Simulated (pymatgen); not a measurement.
# Reading strain from powder lines: BaB₆

BaB₆, cubic, space group Pm3̄m (No. 221); a = 4.268 Å. Kinematic patterns for Cu Kα radiation (1.5418 Å), computed for this cell and for copies with all axes scaled by −1.0 % and +0.5 %.

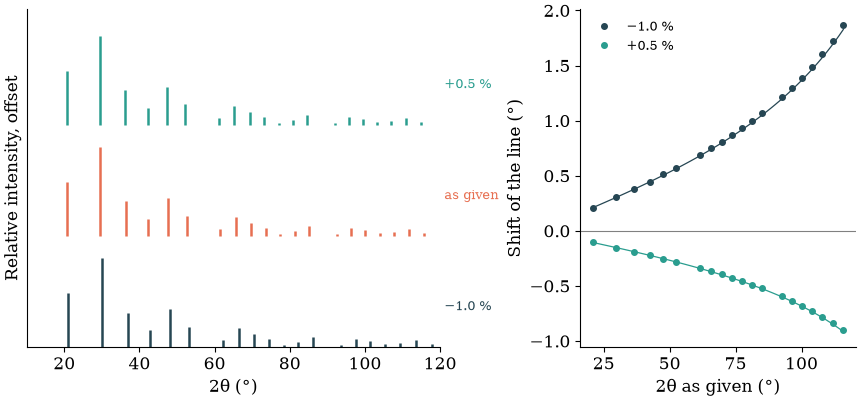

When every axis shrinks by 1.0 %, (100) at 20.81° moves by 0.21° and (332) at 115.82° by 1.87°. Differentiating Bragg's law gives Δ(2θ) = −2 tan θ · Δd/d (the curves on the right), so the same strain shifts lines at high angles most. That's why lattice constants are best taken from them.

Measured cost of the runs behind these results (pymatgen, X-ray powder pattern, BaB6): 3 runs, 1.5 to 1.6 s each, on 1 thread of Arm Neoverse V1, shared host.
